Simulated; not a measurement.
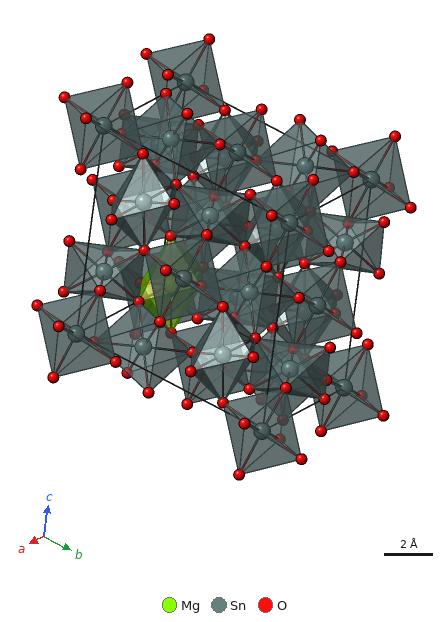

Fig. 1: The structure (polyhedral view of the cell of the calculation, seen slightly off an axis; polyhedra are completed across the faces of the cell). An atom can appear more than once, as a periodic image.

# MgSn$_{15}$O$_{32}$: single-point calculation (part 1 of 2)

- system: MgSn$_{15}$O$_{32}$ (defect cell, 48 atoms in the cell)
- method: DFT PBE, scalar-relativistic, plane waves, PAW, spin-polarised

The structure derives from a Materials Project entry.

Log:
```
Warning: the band count 224 (scf.n_extra_bands) hosts the net moment |M| = 1.8900 μB (N_el = 412) but caps the reachable moment at 2·n_bands − N_el = 36.0000 μB, below the 255 bands that the automatic rule leaves for it — a moment growing past the seed, or the majority channel's smearing tail, pins there with fewer empty majority states than that count leaves; raise or omit scf.n_extra_bands unless the cap is intended
Warning: checkpoint.read: spin seed differs: saved 68814e132421…, current 5c729511b665…; the loaded state replaces the seed-built initial guess (but the starting_ns of a DFT+U solve that opens without the state's occupation matrices), so the run may converge into the producing seed's basin, or, where the symmetry group that follows from this deck's starting moments and starting_ns does not hold the saved magnetisation, lose that magnetisation at its first build. Where atoms have moved since the state was saved, this difference can also decide whether moments are moved with them. A self-consistent run of this deck without the state starts from its starting moments and, under a DFT+U term, its starting_ns
scf.n_extra_bands = 18 over 206 filled bands (N_el = 412.0): the run solves 224 bands
Engine: dft, x86_64-unknown-linux-gnu
Pseudopotentials: kind: paw
Pseudopotential: Mg, paw, valence charge 10, recommended cutoff 420 eV (normal), Mg.paw
Pseudopotential: Sn, paw, valence charge 14, recommended cutoff 420 eV (normal), Sn.paw
Pseudopotential: O, paw, valence charge 6, recommended cutoff 420 eV (normal), O.paw
Functional definition: PBE
  parameter kappa = 0.804
  parameter beta = 0.06672455060314922
  exchange = pbe_x(kappa = kappa, mu = beta*pi^2/3)
  correlation = pbe_c(beta = beta)
Crystal: 48 atoms, lattice volume = 554.441 Å³
Basis set: ecut = 420 eV, 10833 PW (Γ), exchange–correlation on 120×120×120 points (8 copies of the dense FFT grid, shifted against one another)
Bands: 224, of which v1, the nominal top of the filled ones, is band 206 counted from 1 (205 counted from 0)
Symmetry: 1 space group operations
Space group: P1 (ITA 1), of the structure as read, at distance tolerance 8.2e-5 Å
Magnetic group: BNS 1.1 (UNI 1), of the structure as read, at distance tolerance 8.2e-5 Å
k-points: 8
Non-local potential: Mg, projectors of the file, l = 0: 3, l = 1: 2, l = 2: 1
Non-local potential: Sn, projectors of the file, l = 0: 2, l = 1: 2, l = 2: 2, l = 3: 2
Non-local potential: O, projectors of the file, l = 0: 2, l = 1: 2, l = 2: 1
PAW form: soft (Blöchl's): semilocal exchange-correlation on the pseudo side does not see the compensation charge
PAW one-centre angular grid: Mg, 110 points (default); XC on 64 Gauss nodes
PAW one-centre angular grid: Sn, 590 points (default); XC on 64 Gauss nodes
PAW one-centre angular grid: O, 110 points (default); XC on 64 Gauss nodes
Initial density: read from a saved state, or passed on in memory by an earlier SCF of this step, an earlier step, the calling program or the single point that the run made first
Stability of the state it starts from, as read at its close in the collinear treatment: not read negative (Ritz values of 1 − χ₀K, real part plus size of imaginary part, from 0.89 to 0.96, by its mixing steps under no symmetry); its run was given moments
Starting moments: Σ|m| = 1.89 μB on 32 of 48 sites; this step starts from the density that it was given
Initial wavefunctions: pseudopotential atomic-orbital guess
Functional: x = pbe(κ = 0.804, μ = 0.2195149727645171), c = pbe(β = 0.06672455060314922)
iter 1 solved again at ethr=1.71e-7 eV; its pass at ethr=3.10e-3 eV (dr2=7.05e-4 eV) is discarded
SCF iter   1: F=—  HF=-110437.075768 eV  |F-HF|=—  |Δ(HF+E_count)|=         —  Δρ=1.67e-6 (↑1.33e-6 ↓1.67e-6)  dr2=4.85e-8  dr2_m=1.21e-9  M=2.000 μB ∫|m|=2.204 μB  β_m=0.30  ethr=1.71e-7  ⟨swp⟩=3.8  Hψ=24998  notcnv=0
eigensolver tolerance schedule: the retry pair's looser diagonalisation over-reported the residual by 14533.71 of it (diagonalisation noise at 4.05 of the residual, at the tolerance the schedule requests for it); recorded, not acted on — ethr = c·dr2/N_el stays at c = 1.0e-1
preconditioner: auto → Kerker (q_TF=auto, 2.597 Å⁻¹)  [metal: Δε(μ)=0.011 eV  Ē_g=15.926 eV  σ=0.050 eV  W_gap=0.13  n_scr=176 (ndim 8)  ℏωp=31.7 eV  f_vac=0.000  D(μ)=19.34/eV (n_scr^D=140)]
spin=Collinear: Kerker preconditioning applied to the charge; magnetization (m = ρ↑ − ρ↓) channel mixes plain (no charge-response kernel on spin).
SCF iter   2: F=—  HF=-110437.074858 eV  |F-HF|=—  |Δ(HF+E_count)|=   9.10e-4  Δρ=1.24e-6 (↑7.54e-7 ↓1.24e-6)  dr2=1.95e-8  dr2_m=1.22e-9  M=2.000 μB ∫|m|=2.204 μB  β_m=0.25  ethr=1.18e-11  ⟨swp⟩=8.1  Hψ=18220  notcnv=0
SCF iter   3: F=-110437.074858 eV  HF=-110437.074858 eV  |F-HF|=4.95e-9  |Δ(HF+E_count)|=   1.35e-9  Δρ=5.65e-7 (↑5.42e-7 ↓5.65e-7)  dr2=8.23e-9  dr2_m=1.19e-10  M=2.000 μB ∫|m|=2.204 μB  ethr=4.74e-12  ⟨swp⟩=2.0  Hψ=5623  notcnv=0
SCF 1 converged in 3 iterations: F = -110437.074858 eV  dr2 = 8.23e-9
  greatest PAW one-centre occupation: 1.000 electrons in one spin orbital (limit 2), on the Mg atom at site 0 (counted from 0), in its partial waves of l = 0
NSCF: frozen V_eff on 8 k-points
SCF converged after 3 iterations
Magnetization: 1.9999 μB (207.0000 up, 205.0000 down)
Absolute magnetization: 2.2007 μB (∫|ρ↑−ρ↓|, with the PAW one-centre terms)
Spin contamination: 0.0049 ħ² per cell (⟨S²⟩ above its minimum at these occupations)
Per-site moments (μB) at R_I (Å): [(-0.0021222549493371294, 0.8769173343438069), (-0.0005605055939472314, 0.8693985527903388), (-0.0005595837897164402, 0.869352869168431), (-0.0005620515182639807, 0.8695521111727175), (-0.00119458463537406, 0.8538770381335353), (-0.0010847946603107506, 0.8643676679529768), (-0.0012577393812151685, 0.8547897493978045), (-0.0010789599405564955, 0.8636979741002214), (-0.0010478066886798595, 0.8632221187759191), (-0.0011289259029943282, 0.8656101480103107), (-0.0012025076638762717, 0.8542799850541049), (-0.0012430583824372822, 0.8546127066975305), (-0.0012353220746223084, 0.854458076135944), (-0.0010613776277432583, 0.8633454015919045), (-0.0010969755299388652, 0.8640278573857596), (-0.001212411467544987, 0.8535551877988159), (0.02251667866414606, 0.8719951952811325), (0.030300527768226164, 0.8703491769780664), (0.021110631351961374, 0.8718020822095615), (0.021585480431996002, 0.8718899134013003), (0.060529162265774955, 0.8744120357345144), (0.014920898490694985, 0.8695571810588321), (0.18671615046642562, 0.8546127066975305), (0.027783687847545056, 0.8706943504744441), (0.18469810950269377, 0.854458076135944), (0.06046410737511982, 0.8751057432433113), (0.015181436019146516, 0.869805714003044), (0.027586917804053326, 0.8712242526854308), (0.1749460925266643, 0.8538770381335353), (0.015023641627296752, 0.8696623936428161), (0.026567531851449656, 0.8703513177651653), (0.06255453116697424, 0.8750951333967579), (0.19189889212699202, 0.8547897493978045), (0.014576924764582328, 0.8693985527903388), (0.02806493878660189, 0.870485637261722), (0.058222143014570925, 0.8742962205163851), (0.05949002154397502, 0.8743664547300064), (0.17941664162235885, 0.8535551877988159), (0.02768379201890755, 0.8711028325490622), (0.014583892254087868, 0.869352869168431), (0.1779599982948179, 0.8542799850541049), (0.02731309807373927, 0.8710825842331398), (0.060531190648824805, 0.8746875734065043), (0.01438218695543352, 0.8695521111727175), (0.021587895626505284, 0.8715379405759159), (0.0319053398044998, 0.8701117009134757), (0.022163322002041873, 0.8713619322416832), (0.02264664838467278, 0.8722521459458529)]
Free energy (F): -110437.074858 eV
Harris-Foulkes:  -110437.074858 eV  (|F-HF|=4.95e-9)
Internal energy: -110437.050687 eV  (E = F + TS)
E sigma→0 (E₀):  -110437.062773 eV
Entropy (-TS):   -0.024171 eV (-0.504 meV/atom)
Fermi energy:    9.734682 eV
--- Per-component energies (eV) ---
  E_band       = -993.478763
  E_kinetic    = 8502.022044
  E_local      = -20966.174390  (includes V_loc(G=0)·N_el)
  E_nonlocal   = 1194.039845
  E_hartree    = 10734.791445
  E_xc         = -8076.987421
  E_vxc        = -4439.544364  (∫ρ·V_xc dr)
  E_paw        = -67559.925394  (= ΣΔE_a)
  E_vpaw       = -6753.481061  (= ΣTr[D̂ρ^β])
  E_aug_tail   = 0.077385  (compensation charges beyond the density's cutoff)
  E_ewald      = -34264.894199
  E_smearing   = -0.024171  (= −TS)
  E_closure    = -0.000000  (closes the sum)
  Σ components = -110437.074858   (vs F -110437.074858, Δ=0.00e0)
--- Forces (eV/Å), atoms counted from 1 ---
  atom   1  Mg     0.00649917     0.00267326    -0.00264994
  atom   2  Sn    -0.01716904     0.00293507    -0.00410726
  atom   3  Sn     0.00726618     0.00433942    -0.00852349
  atom   4  Sn    -0.01079006     0.00665470     0.00011508
  atom   5  Sn    -0.00025478     0.00146718     0.00214890
  atom   6  Sn     0.00881369     0.00171843    -0.01231885
  atom   7  Sn     0.00098056    -0.02121956     0.00790734
  atom   8  Sn     0.00396525    -0.00757383    -0.00154040
  atom   9  Sn     0.01911479    -0.00104823    -0.00622288
  atom  10  Sn    -0.02742875    -0.01029108     0.01357343
  atom  11  Sn    -0.00248870    -0.00727088    -0.03172512
  atom  12  Sn    -0.00393467    -0.00097963     0.00204347
  atom  13  Sn    -0.00174757     0.01101548     0.00977129
  atom  14  Sn     0.00775134    -0.00288052     0.01678717
  atom  15  Sn    -0.00852816    -0.00590729    -0.00462958
  atom  16  Sn     0.00904284     0.03711544     0.02420759
  atom  17  O      0.00817072     0.00470712    -0.01772288
  atom  18  O     -0.00081320    -0.00231418    -0.00157616
  atom  19  O     -0.00894227    -0.00844247    -0.01354295
  atom  20  O     -0.01193923     0.00664918     0.00452932
  atom  21  O     -0.00983699    -0.02019762     0.02044405
  atom  22  O     -0.00362487     0.01111410     0.00017176
  atom  23  O     -0.00418583     0.00941882    -0.00280335
  atom  24  O      0.00580843     0.00793853     0.00918262
  atom  25  O     -0.00535662     0.00181149    -0.02120622
  atom  26  O      0.00050452     0.00051372     0.00677665
  atom  27  O     -0.00485820    -0.00094488    -0.01033784
  atom  28  O      0.00295309    -0.00045123    -0.00398705
  atom  29  O     -0.00479278     0.00835152     0.00070911
  atom  30  O     -0.00429518     0.01960798    -0.01155273
  atom  31  O     -0.01211178    -0.00294505    -0.00145674
  atom  32  O      0.00511610     0.00203582     0.00138035
  atom  33  O      0.02611548    -0.02293926     0.01644708
  atom  34  O      0.01221389     0.00651818    -0.01113706
  atom  35  O      0.01144936     0.01107141    -0.00554164
  atom  36  O     -0.00308458     0.00706891     0.00651555
  atom  37  O     -0.00797897     0.00253889    -0.00089049
  atom  38  O      0.01378642     0.00227325     0.01366661
  atom  39  O      0.00527157    -0.01261230    -0.00709125
  atom  40  O     -0.00097769    -0.00220064     0.00529178
  atom  41  O     -0.00562732    -0.02119440     0.01246291
  atom  42  O     -0.00158462     0.00123642    -0.00405791
  atom  43  O     -0.00610552    -0.00720115     0.01130369
  atom  44  O      0.00595492    -0.00510223     0.00961576
  atom  45  O      0.00434752    -0.00748471    -0.00440848
  atom  46  O     -0.00470825     0.01231642     0.00041143
  atom  47  O      0.01963898     0.01181707     0.00241689
  atom  48  O     -0.01159504    -0.02369275    -0.00884216
  max |Σ_I F_I| component: 1.39e-5 eV/Å
--- Band table (eV; the first three rows and the last of 16) ---
  k-point 0 ↑: bands = ["-62.6731", "-29.4675", "-29.4134", "-29.4132", "-11.1304", "-11.1207", "-11.1195", "-10.9084", "-10.8989", "-10.8974", "-10.8931", "-10.8763", "-10.8716", "-10.8708", "-10.8574", "-10.8572", "-10.8554", "-10.7442", "-10.7434", "-10.6048", "-10.5991", "-10.5957", "-10.5952", "-10.5785", "-10.5781", "-10.5777", "-10.5575", "-10.5550", "-10.5542", "-10.5094", "-10.5091", "-10.4627", "-10.4222", "-10.4214", "-10.4107", "-10.4104", "-10.3789", "-10.3624", "-10.3621", "-10.3528",
      "-10.3481", "-10.3477", "-10.3467", "-10.3451", "-10.3418", "-10.3393", "-10.3384", "-10.3368", "-10.3340", "-10.3314", "-10.3220", "-10.3215", "-10.3128", "-10.3047", "-10.3040", "-10.2805", "-10.2565", "-10.2560", "-10.2526", "-10.2509", "-10.2505", "-10.2498", "-10.2495", "-10.2478", "-10.2470", "-10.2462", "-10.2454", "-10.2433", "-10.2420", "-10.2380", "-10.2369", "-10.2355", "-10.2329", "-10.2325", "-10.2320", "-10.2296", "-10.2037", "-10.2029", "-10.2024", "-8.9729",
      "-7.6897", "-7.6845", "-7.6278", "-7.6263", "-7.6217", "-7.5969", "-7.5942", "-7.5812", "-7.5562", "-7.5539", "-7.5349", "-7.3918", "-7.3362", "-7.3345", "-7.2364", "-6.4661", "-6.3384", "-6.3380", "-6.2137", "-6.2129", "-6.2081", "-6.2066", "-6.2056", "-6.2003", "-6.1796", "-6.0639", "-6.0635", "-6.0617", "-5.8005", "-5.8002", "-5.6680", "2.6819", "2.6820", "2.7527", "3.1321", "3.1351", "3.1468", "3.1577", "3.1769", "3.1793",
      "3.1904", "3.1918", "3.2559", "3.2864", "3.2866", "4.6604", "4.6615", "4.6758", "5.0656", "5.0665", "5.2814", "5.6109", "5.6134", "5.6553", "5.6566", "5.6637", "5.6811", "5.6826", "5.7112", "5.9052", "5.9060", "5.9098", "5.9521", "6.7681", "6.7720", "6.7960", "6.7973", "6.8009", "6.8033", "6.8202", "6.8210", "6.8970", "6.9377", "7.0852", "7.0860", "7.1147", "7.1160", "7.2095", "7.5416", "7.5439",
      "7.5553", "7.5730", "7.5731", "7.5739", "7.5974", "7.5989", "7.6248", "7.6629", "7.6650", "7.7219", "7.9120", "7.9135", "7.9448", "8.1568", "8.4437", "8.4450", "8.4807", "8.4820", "8.4827", "8.4838", "8.5100", "8.5121", "8.5131", "8.5934", "8.5944", "8.6068", "8.6076", "8.6176", "8.6276", "8.9293", "8.9297", "9.2153", "9.2360", "9.2364", "9.2820", "9.2830", "9.2908", "9.2942", "9.3144", "9.3165",
      "9.3193", "9.3201", "9.3401", "9.3501", "9.5347", "9.5358", "9.5519", "10.4678", "14.1066", "14.1096", "14.1549", "14.1611", "14.1709", "14.1717", "14.1820", "14.1852", "14.2322", "14.2339", "14.3014", "15.0328", "15.4305", "15.4322", "17.0727", "17.1150"]
```

Run time: the run behind this (48 atoms in its input, 3 SCF iterations) took 72 s on 4 threads of Intel Xeon 6975P-C (Granite Rapids), with a peak memory of 3.8 GiB. Launch command: `dft run input.yaml --threads 4 --pin off --max-ram 10240MiB --backend cpu --events-out ev --progress --plain --runs-dir out`. The machine was shared with other jobs. The program was a development build.
